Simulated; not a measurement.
# BI3: a relaxation, part 2 of 2

The task: find the equilibrium cell of BI3.

DFT PBE+D3(BJ), scalar-relativistic, plane waves, PAW. The steps go on from the part before.

**3. Full relaxation**

File input.yaml:

```yaml
crystal:
  lattice:
    - [6.9909013011, 0.0, 0.0]
    - [-3.4954506505, 6.0542981221, 0.0]
    - [0.0, 0.0, 7.3642]
  atoms:
    - { symbol: B, position: [0.3333333333, 0.6666666667, 0.25] }
    - { symbol: B, position: [0.6666666667, 0.3333333333, 0.75] }
    - { symbol: I, position: [0.0393, 0.357, 0.25] }
    - { symbol: I, position: [0.6823, 0.0393, 0.75] }
    - { symbol: I, position: [0.643, 0.6823, 0.25] }
    - { symbol: I, position: [0.9607, 0.643, 0.75] }
    - { symbol: I, position: [0.3177, 0.9607, 0.25] }
    - { symbol: I, position: [0.357, 0.3177, 0.75] }
basis:
  ecutwfc: 420
kpoints:
  mp_grid: { grid: [6, 6, 4] }
hamiltonian:
  xc: pbe
  dispersion: d3bj
scf:
  occupations: { method: gaussian, width: 0.02 }
output:
  forces: true
  stress: true
  eigenvalues: true
relax:
  adjacent_minimum: "off"
  f_tol: 0.005
  max_steps: 80
  cell: { stress_tol: 0.05 }
```

Run with:

```sh
dft run input.yaml --threads 4 --pin off --max-ram 9216MiB --backend cpu --events-out ev --progress --plain --runs-dir out
```

Output:

```text
Warning: RAYON_NUM_THREADS=4 ignored (pool sized by the plan → 4); use --threads N
Engine: dft, aarch64-unknown-linux-gnu
Pseudopotentials: kind: paw
Pseudopotential: B, paw, valence charge 3, recommended cutoff 420 eV (normal), B.paw
Pseudopotential: I, paw, valence charge 17, recommended cutoff 420 eV (normal), I.paw
Functional definition: PBE
  parameter kappa = 0.804
  parameter beta = 0.06672455060314922
  exchange = pbe_x(kappa = kappa, mu = beta*pi^2/3)
  correlation = pbe_c(beta = beta)
Crystal: 8 atoms, lattice volume = 311.690 Å³
Basis set: ecut = 420 eV, 6067 PW (Γ), exchange–correlation on 96×96×100 points (8 copies of the dense FFT grid, shifted against one another)
Bands: 65, of which v1, the nominal top of the filled ones, is band 54 counted from 1 (53 counted from 0)
Symmetry: 12 space group operations
Space group: P63/m (ITA 176), of the structure as read, at distance tolerance 6.8e-5 Å
k-points: 24 of 144
Non-local potential: B, projectors of the file, l = 0: 2, l = 1: 2, l = 2: 1
Non-local potential: I, projectors of the file, l = 0: 2, l = 1: 2, l = 2: 2, l = 3: 2
PAW form: soft (Blöchl's): semilocal exchange-correlation on the pseudo side does not see the compensation charge
PAW one-centre angular grid: B, 110 points (default); XC on 64 Gauss nodes
PAW one-centre angular grid: I, 590 points (default); XC on 64 Gauss nodes
Initial density: superposition of atomic densities (neutral atoms: chi_scale 0, normalization atom), corrected by the library's trained network
Initial wavefunctions: pseudopotential atomic-orbital guess
Functional: x = pbe(κ = 0.804, μ = 0.2195149727645171), c = pbe(β = 0.06672455060314922)
SCF iter   1: F=—  HF=-45391.430327 eV  |F-HF|=—  |Δ(HF+E_count)|=         —  Δρ=1.14e-3  dr2=4.86e-3  ethr=1.77e-3  ⟨swp⟩=8.4  Hψ=6782  notcnv=0  defer=15
preconditioner: auto → Resta (q_TF=auto, 2.287 Å⁻¹)  ε∞=3.2  [insulator: Δε(μ)=2.547 eV  Ē_g=9.849 eV  σ=0.020 eV  W_gap=1.00  n_scr=70 (ndim 8)  ℏωp=14.6 eV  f_vac=0.120  D(μ)=0.00/eV (n_scr^D=0)  ε∞_Penn≈3.2]
SCF iter   2: F=—  HF=-45391.431139 eV  |F-HF|=—  |Δ(HF+E_count)|=   8.12e-4  Δρ=6.60e-4  dr2=2.22e-3  ethr=4.50e-6  ⟨swp⟩=2.8  Hψ=3286  notcnv=0  defer=152
SCF iter   3: F=—  HF=-45391.431181 eV  |F-HF|=—  |Δ(HF+E_count)|=   4.23e-5  Δρ=3.33e-4  dr2=3.53e-4  ethr=2.05e-6  ⟨swp⟩=2.0  Hψ=1727  notcnv=0  defer=152
SCF iter   4: F=—  HF=-45391.431402 eV  |F-HF|=—  |Δ(HF+E_count)|=   2.21e-4  Δρ=1.08e-4  dr2=8.68e-5  ethr=3.27e-7  ⟨swp⟩=2.0  Hψ=1984  notcnv=0  defer=152
SCF iter   5: F=—  HF=-45391.431435 eV  |F-HF|=—  |Δ(HF+E_count)|=   3.27e-5  Δρ=3.31e-5  dr2=9.21e-6  ethr=8.04e-8  ⟨swp⟩=2.8  Hψ=2177  notcnv=0  defer=152
SCF iter   6: F=—  HF=-45391.431437 eV  |F-HF|=—  |Δ(HF+E_count)|=   1.62e-6  Δρ=7.64e-6  dr2=2.29e-7  ethr=8.53e-9  ⟨swp⟩=2.0  Hψ=1840  notcnv=0  defer=152
SCF iter   7: F=-45391.431437 eV  HF=-45391.431437 eV  |F-HF|=4.87e-8  |Δ(HF+E_count)|=   3.03e-7  Δρ=3.64e-6  dr2=8.74e-8  ethr=9.26e-11  ⟨swp⟩=14.1  Hψ=7650  notcnv=0
SCF 1 converged in 7 iterations: F = -45391.431437 eV  dr2 = 8.74e-8
relax step   1: F+E_penalty+E_count = -45391.43143677 eV  Δ(F+E_penalty+E_count) = +0.000e0 eV  max|allowed force component| = 2.147e-1 eV/Å  Δτ_max = 0.0000 Å  P = +0.263 GPa  Ω = 311.690 Å³  (7 SCF iters, dr2 threshold 1.00e-7 eV, accepted)
Crystal: 8 atoms, lattice volume = 303.935 Å³
Basis set: ecut = 420 eV, 5947 PW (Γ), exchange–correlation on 96×96×100 points (8 copies of the dense FFT grid, shifted against one another)
Initial density: handed on by an earlier stage of this run
Initial wavefunctions: those handed on with the density
iter 1 solved again at ethr=5.55e-6 eV; its pass at ethr=3.10e-3 eV (dr2=6.00e-3 eV) is discarded
SCF iter   1: F=—  HF=-45391.446137 eV  |F-HF|=—  |Δ(HF+E_count)|=         —  Δρ=2.11e-3  dr2=5.78e-3  ethr=5.55e-6  ⟨swp⟩=4.2  Hψ=7649  notcnv=0
preconditioner: auto → Resta (q_TF=auto, 2.296 Å⁻¹)  ε∞=3.3  [insulator: Δε(μ)=2.518 eV  Ē_g=9.811 eV  σ=0.020 eV  W_gap=1.00  n_scr=70 (ndim 8)  ℏωp=14.8 eV  f_vac=0.096  D(μ)=0.00/eV (n_scr^D=0)  ε∞_Penn≈3.3]
SCF iter   2: F=—  HF=-45391.445568 eV  |F-HF|=—  |Δ(HF+E_count)|=   5.69e-4  Δρ=9.63e-4  dr2=1.03e-3  ethr=5.35e-6  ⟨swp⟩=3.7  Hψ=2910  notcnv=0
SCF iter   3: F=—  HF=-45391.445690 eV  |F-HF|=—  |Δ(HF+E_count)|=   1.22e-4  Δρ=3.42e-4  dr2=1.74e-4  ethr=9.54e-7  ⟨swp⟩=1.1  Hψ=1564  notcnv=0
SCF iter   4: F=—  HF=-45391.445779 eV  |F-HF|=—  |Δ(HF+E_count)|=   8.91e-5  Δρ=4.88e-5  dr2=6.79e-6  ethr=1.61e-7  ⟨swp⟩=2.0  Hψ=2136  notcnv=0
SCF iter   5: F=—  HF=-45391.445784 eV  |F-HF|=—  |Δ(HF+E_count)|=   5.07e-6  Δρ=1.59e-5  dr2=8.70e-7  ethr=7.41e-10  ⟨swp⟩=9.9  Hψ=7513  notcnv=0
SCF iter   6: F=-45391.445785 eV  HF=-45391.445785 eV  |F-HF|=4.04e-8  |Δ(HF+E_count)|=   8.67e-7  Δρ=4.50e-6  dr2=5.18e-8  ethr=7.41e-10  ⟨swp⟩=6.1  Hψ=5732  notcnv=0
SCF 2 converged in 6 iterations: F = -45391.445785 eV  dr2 = 5.18e-8
relax step   2: F+E_penalty+E_count = -45391.44578487 eV  Δ(F+E_penalty+E_count) = -1.435e-2 eV  max|allowed force component| = 7.927e-2 eV/Å  Δτ_max = 0.0305 Å  P = -0.188 GPa  Ω = 303.935 Å³  energy of the carried Pulay correction = +1.283e-3 eV  (6 SCF iters, dr2 threshold 8.00e-7 eV, accepted)
Crystal: 8 atoms, lattice volume = 303.182 Å³
Basis set: ecut = 420 eV, 5923 PW (Γ), exchange–correlation on 96×96×100 points (8 copies of the dense FFT grid, shifted against one another)
iter 1 solved again at ethr=1.63e-6 eV; its pass at ethr=3.10e-3 eV (dr2=1.76e-3 eV) is discarded
SCF iter   1: F=—  HF=-45391.448345 eV  |F-HF|=—  |Δ(HF+E_count)|=         —  Δρ=6.10e-4  dr2=1.36e-3  ethr=1.63e-6  ⟨swp⟩=3.7  Hψ=7333  notcnv=0
preconditioner: auto → Resta (q_TF=auto, 2.297 Å⁻¹)  ε∞=3.3  [insulator: Δε(μ)=2.511 eV  Ē_g=9.821 eV  σ=0.020 eV  W_gap=1.00  n_scr=70 (ndim 8)  ℏωp=14.8 eV  f_vac=0.096  D(μ)=0.00/eV (n_scr^D=0)  ε∞_Penn≈3.3]
SCF iter   2: F=—  HF=-45391.448084 eV  |F-HF|=—  |Δ(HF+E_count)|=   2.61e-4  Δρ=1.93e-4  dr2=4.79e-5  ethr=1.26e-6  ⟨swp⟩=2.1  Hψ=2014  notcnv=0
SCF iter   3: F=—  HF=-45391.448109 eV  |F-HF|=—  |Δ(HF+E_count)|=   2.52e-5  Δρ=1.08e-4  dr2=1.42e-5  ethr=4.44e-8  ⟨swp⟩=2.6  Hψ=2662  notcnv=0
SCF iter   4: F=—  HF=-45391.448114 eV  |F-HF|=—  |Δ(HF+E_count)|=   5.24e-6  Δρ=2.40e-5  dr2=1.13e-6  ethr=1.31e-8  ⟨swp⟩=2.9  Hψ=3041  notcnv=0
SCF iter   5: F=-45391.448115 eV  HF=-45391.448114 eV  |F-HF|=8.10e-8  |Δ(HF+E_count)|=   2.84e-7  Δρ=9.22e-6  dr2=1.61e-7  ethr=3.64e-10  ⟨swp⟩=9.0  Hψ=7328  notcnv=0
SCF 3 converged in 5 iterations: F = -45391.448115 eV  dr2 = 1.61e-7
relax step   3: F+E_penalty+E_count = -45391.44811451 eV  Δ(F+E_penalty+E_count) = -2.330e-3 eV  max|allowed force component| = 1.979e-2 eV/Å  Δτ_max = 0.0064 Å  P = -0.060 GPa  Ω = 303.182 Å³  energy of the carried Pulay correction = +1.409e-3 eV  (5 SCF iters, dr2 threshold 3.93e-7 eV, accepted)
[... 11 lines left out ...]
relax step   4: F+E_penalty+E_count = -45391.44914379 eV  Δ(F+E_penalty+E_count) = -1.029e-3 eV  max|allowed force component| = 7.173e-3 eV/Å  Δτ_max = 0.0051 Å  P = +0.017 GPa  Ω = 301.723 Å³  energy of the carried Pulay correction = +1.654e-3 eV  (6 SCF iters, dr2 threshold 2.45e-8 eV, accepted)
[... 11 lines left out ...]
relax step   5: F+E_penalty+E_count = -45391.44925981 eV  Δ(F+E_penalty+E_count) = -1.160e-4 eV  max|allowed force component| = 4.894e-4 eV/Å  Δτ_max = 0.0069 Å  P = +0.002 GPa  Ω = 301.806 Å³  energy of the carried Pulay correction = +1.640e-3 eV  (6 SCF iters, dr2 threshold 3.22e-9 eV, accepted)
Basis set: ecut = 420 eV, 5909 PW (Γ), exchange–correlation on 96×96×96 points (8 copies of the dense FFT grid, shifted against one another)
Initial wavefunctions: pseudopotential atomic-orbital guess (no wavefunctions were taken with the density)
iter 1 solved again at ethr=1.16e-6 eV; its pass at ethr=3.10e-3 eV (dr2=1.26e-3 eV) is discarded
SCF iter   1: F=—  HF=-45391.447717 eV  |F-HF|=—  |Δ(HF+E_count)|=         —  Δρ=2.67e-5  dr2=3.99e-7  ethr=1.16e-6  ⟨swp⟩=4.5  Hψ=10485  notcnv=0
eigensolver tolerance schedule: the retry pair's looser diagonalisation over-reported the residual by 3144.95 of it (diagonalisation noise at an unbounded share of the residual, at the tolerance the schedule requests for it); recorded, not acted on — ethr = c·dr2/N_el stays at c = 1.0e-1
preconditioner: auto → Resta (q_TF=auto, 2.299 Å⁻¹)  ε∞=3.3  [insulator: Δε(μ)=2.547 eV  Ē_g=9.833 eV  σ=0.020 eV  W_gap=1.00  n_scr=70 (ndim 8)  ℏωp=14.8 eV  f_vac=0.094  D(μ)=0.00/eV (n_scr^D=0)  ε∞_Penn≈3.3]
SCF iter   2: F=—  HF=-45391.447751 eV  |F-HF|=—  |Δ(HF+E_count)|=   3.36e-5  Δρ=1.37e-5  dr2=1.38e-7  ethr=3.70e-10  ⟨swp⟩=3.5  Hψ=3207  notcnv=0
SCF iter   3: F=—  HF=-45391.447751 eV  |F-HF|=—  |Δ(HF+E_count)|=   4.76e-7  Δρ=5.53e-6  dr2=1.58e-8  ethr=1.28e-10  ⟨swp⟩=2.0  Hψ=2110  notcnv=0
SCF iter   4: F=—  HF=-45391.447752 eV  |F-HF|=—  |Δ(HF+E_count)|=   1.05e-7  Δρ=7.60e-7  dr2=5.43e-10  ethr=1.47e-11  ⟨swp⟩=2.0  Hψ=2136  notcnv=0
SCF iter   5: F=-45391.447752 eV  HF=-45391.447752 eV  |F-HF|=7.28e-11  |Δ(HF+E_count)|=   1.88e-9  Δρ=1.33e-7  dr2=6.02e-11  ethr=1.00e-12  ⟨swp⟩=7.2  Hψ=6484  notcnv=0
SCF 6 converged in 5 iterations: F = -45391.447752 eV  dr2 = 6.02e-11
relax step   6: F+E_penalty+E_count = -45391.44775158 eV  Δ(F+E_penalty+E_count) = +1.508e-3 eV  max|allowed force component| = 4.909e-4 eV/Å  Δτ_max = 0.0000 Å  P = +0.000 GPa  Ω = 301.806 Å³  stress off target by 6.82e-3 GPa  SCF on the basis re-selected at this cell (its energy is not comparable with the rows above)  (5 SCF iters)
basis re-selected at this cell: Δ(F+E_penalty+E_count) = +1.508e-3 eV, ΔP = -0.002 GPa vs the last step (what re-selecting the basis moved, of the pressure what is left beyond the Pulay correction that the steps carried, after the strain that the cell walked since its last selection, with what the two solves' SCF thresholds leave and, on support functions, any second-order correction that the steps lacked; it is no measure of the basis error at this ecutwfc). The dense FFT grid was sized anew with the basis: this SCF ran on 48×48×48 points, the steps before it on 48×48×50, so part of this shift can come from that change (see relax.cell in the input reference). This SCF's stress stands 6.82e-3 GPa from its target on what of the cell is left free (relax.cell.stress_tol is 5.00e-2 GPa) and its largest allowed force component is 4.91e-4 eV/Å (relax.f_tol is 5.00e-3 eV/Å): within both
SCF converged after 5 iterations
Free energy (F): -45391.447752 eV
Harris-Foulkes:  -45391.447752 eV  (|F-HF|=7.28e-11)
Internal energy: -45391.447752 eV  (E = F + TS)
E sigma→0 (E₀):  -45391.447752 eV
Fermi energy:    4.945342 eV
--- Per-component energies (eV) ---
  E_band       = -2466.843989
  E_kinetic    = 1218.465143
  E_local      = -12945.858128  (includes V_loc(G=0)·N_el)
  E_nonlocal   = -519.817048
  E_hartree    = 6561.812800
  E_xc         = -826.243621
  E_vxc        = -839.107653  (∫ρ·V_xc dr)
  E_paw        = -29054.445655  (= ΣΔE_a)
  E_vpaw       = -2504.151797  (= ΣTr[D̂ρ^β])
  E_aug_tail   = -0.000010  (compensation charges beyond the density's cutoff)
  E_ewald      = -9823.437953
  E_disp       = -1.923279  (pairwise vdW)
  E_smearing   = -0.000000  (= −TS)
  E_closure    = 0.000000  (closes the sum)
  Σ components = -45391.447752   (vs F -45391.447752, Δ=0.00e0)
--- Forces (eV/Å), atoms counted from 1 ---
  atom   1  B      0.00000000    -0.00000000     0.00000000
  atom   2  B      0.00000000     0.00000000    -0.00000000
  atom   3  I      0.00045675    -0.00019075    -0.00000000
  atom   4  I      0.00039357     0.00030018    -0.00000000
  atom   5  I     -0.00006318     0.00049093    -0.00000000
  atom   6  I     -0.00045675     0.00019075     0.00000000
  atom   7  I     -0.00039357    -0.00030018     0.00000000
  atom   8  I      0.00006318    -0.00049093     0.00000000
  max |Σ_I F_I| component: 1.37e-18 eV/Å
--- Stress (GPa, compression-positive) ---
        0.003581       0.000000      -0.000000
       -0.000000       0.003581       0.000000
       -0.000000       0.000000      -0.006823
  P = ⅓ Tr σ = 0.0001 GPa (0.001 kbar)
--- Band table (eV; the first three rows and the last of 24) ---
  k-point 0: bands = ["-40.4927", "-40.4926", "-40.4902", "-40.4902", "-40.4901", "-40.4901", "-40.4408", "-40.4406", "-40.4399", "-40.4399", "-40.4398", "-40.4398", "-40.3876", "-40.3876", "-40.3876", "-40.3876", "-40.3851", "-40.3851", "-40.2417", "-40.2417", "-40.2415", "-40.2415", "-40.2415", "-40.2413", "-40.2376", "-40.2375", "-40.2373", "-40.2373", "-40.2372", "-40.2372", "-9.2814", "-8.9644", "-7.9574", "-7.9574", "-7.9399", "-7.9399", "-2.3564", "-2.3216", "0.0931", "0.0931", "0.2096", "0.2096", "0.3377", "2.2758", "2.4284", "2.7151", "2.7151", "2.7256", "2.7563", "2.7563", "3.1736", "3.1736", "3.4209", "3.4209", "6.2240", "6.3106", "7.8655", "8.0790", "9.0140", "9.0140", "9.3088", "9.3088", "9.6939", "10.6277", "11.2259"]
  k-point 1: bands = ["-40.4926", "-40.4926", "-40.4902", "-40.4902", "-40.4902", "-40.4902", "-40.4408", "-40.4407", "-40.4399", "-40.4399", "-40.4398", "-40.4398", "-40.3876", "-40.3876", "-40.3876", "-40.3876", "-40.3851", "-40.3851", "-40.2417", "-40.2417", "-40.2415", "-40.2415", "-40.2415", "-40.2414", "-40.2376", "-40.2375", "-40.2372", "-40.2372", "-40.2372", "-40.2372", "-9.2378", "-9.0139", "-7.9543", "-7.9543", "-7.9419", "-7.9419", "-2.3572", "-2.3306", "0.0770", "0.0770", "0.1571", "0.1571", "0.5933", "1.9122", "2.5080", "2.6612", "2.7359", "2.7359", "2.7556", "2.7556", "3.2989", "3.2989", "3.4631", "3.4631", "6.2189", "6.2564", "7.9951", "8.0767", "9.0959", "9.0959", "9.3137", "9.3137", "10.2221", "10.7639", "11.1615"]
  k-point 2: bands = ["-40.4926", "-40.4926", "-40.4902", "-40.4902", "-40.4902", "-40.4902", "-40.4407", "-40.4407", "-40.4398", "-40.4398", "-40.4398", "-40.4398", "-40.3876", "-40.3876", "-40.3876", "-40.3876", "-40.3851", "-40.3851", "-40.2416", "-40.2416", "-40.2416", "-40.2416", "-40.2414", "-40.2414", "-40.2376", "-40.2376", "-40.2372", "-40.2372", "-40.2372", "-40.2372", "-9.1287", "-9.1287", "-7.9476", "-7.9476", "-7.9476", "-7.9476", "-2.3486", "-2.3486", "0.0842", "0.0842", "0.0842", "0.0842", "1.2286", "1.2286", "2.5592", "2.5592", "2.7550", "2.7550", "2.7550", "2.7550", "3.4664", "3.4664", "3.4664", "3.4664", "6.2348", "6.2348", "8.0750", "8.0750", "9.2768", "9.2768", "9.2768", "9.2768", "10.6165", "10.6165", "10.6165"]
  k-point 23: bands = ["-40.4929", "-40.4929", "-40.4901", "-40.4901", "-40.4899", "-40.4899", "-40.4407", "-40.4407", "-40.4399", "-40.4399", "-40.4398", "-40.4398", "-40.3878", "-40.3878", "-40.3876", "-40.3876", "-40.3849", "-40.3849", "-40.2417", "-40.2417", "-40.2416", "-40.2416", "-40.2413", "-40.2413", "-40.2375", "-40.2375", "-40.2373", "-40.2373", "-40.2372", "-40.2372", "-8.9849", "-8.9849", "-8.1022", "-8.1022", "-8.0339", "-8.0339", "-2.0569", "-2.0569", "0.1648", "0.1648", "0.2836", "0.2836", "1.3757", "1.3757", "2.1190", "2.1190", "2.6124", "2.6124", "2.6165", "2.6165", "2.9890", "2.9890", "3.6459", "3.6459", "6.4827", "6.4827", "7.4776", "7.4776", "9.3810", "9.3810", "9.5989", "9.5989", "10.1631", "10.1631", "10.5754"]
--- Relaxed structure (5 steps of the walk, 5 accepted, 1 SCFs on fresh bases) ---
  F+E_penalty+E_count = -45391.44775158 eV   max|allowed force component| = 4.909e-4 eV/Å   (the final SCF, on the basis selected at the relaxed cell)
  cell:  # Å, volume = 301.8064 Å³
    - [6.968214198551559, -2.877377722818564e-11, 1.3238584383759205e-33]
    - [-3.4841070992508607, 6.034650514971458, -2.3199357968958164e-34]
    - [5.578198227671093e-34, 5.22956083844165e-34, 7.17719673933881]
  atoms:
    - { symbol: B, position: [0.33333333333333326, 0.6666666666666667, 0.25] }
    - { symbol: B, position: [0.6666666666666666, 0.3333333333333332, 0.75] }
    - { symbol: I, position: [0.03792674913051164, 0.3533071964251695, 0.25] }
    - { symbol: I, position: [0.684619552705342, 0.037926749130511694, 0.75] }
    - { symbol: I, position: [0.6466928035748303, 0.684619552705342, 0.25] }
    - { symbol: I, position: [0.962073250869488, 0.6466928035748304, 0.75] }
    - { symbol: I, position: [0.31538044729465775, 0.9620732508694881, 0.25] }
    - { symbol: I, position: [0.3533071964251695, 0.3153804472946578, 0.75] }
```

It took 39 s on 4 threads of Arm Neoverse V2, shared host; peak memory 0.95 GiB.

The steps of the relaxation:

```
step  energy from step 1 (eV/cell)  largest force component (eV/Å)  pressure (GPa)  volume (Å³)
   1                        0.0000                          0.2147            0.26       311.69
   2                       -0.0143                          0.0793           -0.19       303.93
   3                       -0.0167                          0.0198           -0.06       303.18
   4                       -0.0177                          0.0072            0.02       301.72
   5                       -0.0178                          0.0005            0.00       301.81
   6                       -0.0163                          0.0005            0.00       301.81
```

Step 1 is the start. Step 6 repeats the geometry before it on a plane-wave basis chosen anew for that cell, so its energy need not be comparable with the rows above.

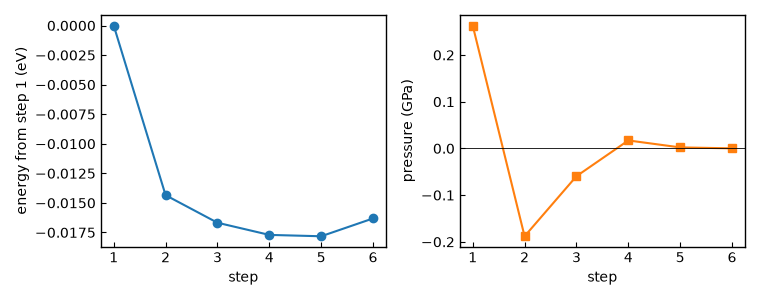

Energy and pressure along the relaxation.

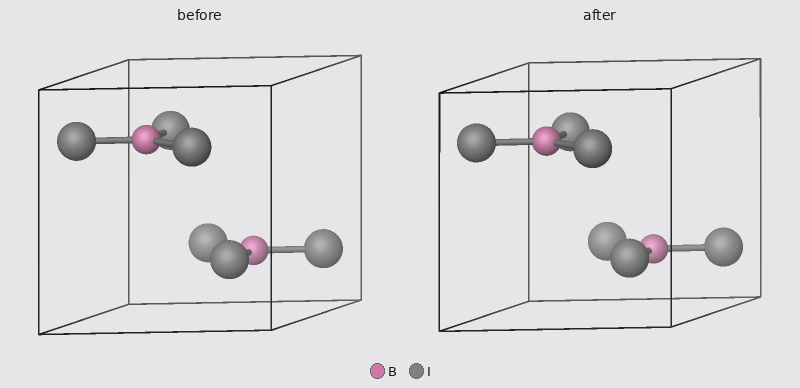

The structure before (left) and after (right) the relaxation, drawn at the same scale.

|  | before | after | change |
| --- | --- | --- | --- |
| a (Å) | 6.991 | 6.968 | -0.3 % |
| b (Å) | 6.991 | 6.968 | -0.3 % |
| c (Å) | 7.364 | 7.177 | -2.5 % |
| volume (Å³/atom) | 38.96 | 37.73 | -3.2 % |
| shortest distance (Å) | 2.112 | 2.124 | +0.5 % |
| space group (0.01 Å) | P6_3/m | P6_3/m | same |

The run keeps the 12 symmetry operations of the start, so it could not have lowered the symmetry.

**4. Results**

This closing draws on all 2 parts. Changes of volume or cell count from the first structure of part 1.

| quantity | value |
| --- | --- |
| relaxed cell | a = 6.968 Å, b = 6.968 Å, c = 7.177 Å, α = 90.00°, β = 90.00°, γ = 120.00° |
| space group (0.01 Å) | P6_3/m (No. 176) |
| volume | 37.73 Å³/atom |
| gap on the mesh | 2.55 eV |

What this shows: The cell shrank by 3.2 % in volume on relaxing. The shape changed too: the edges of the input's cell moved by -0.3, -0.3, -2.5 %. These runs have no spin-orbit coupling; with I it would split and shift bands.

These are semilocal Kohn-Sham gaps, which aren't the measured quantity. Such gaps usually fall short of the measured ones; spin-orbit coupling, left out here, narrows gaps with I, so the two errors partly cancel.
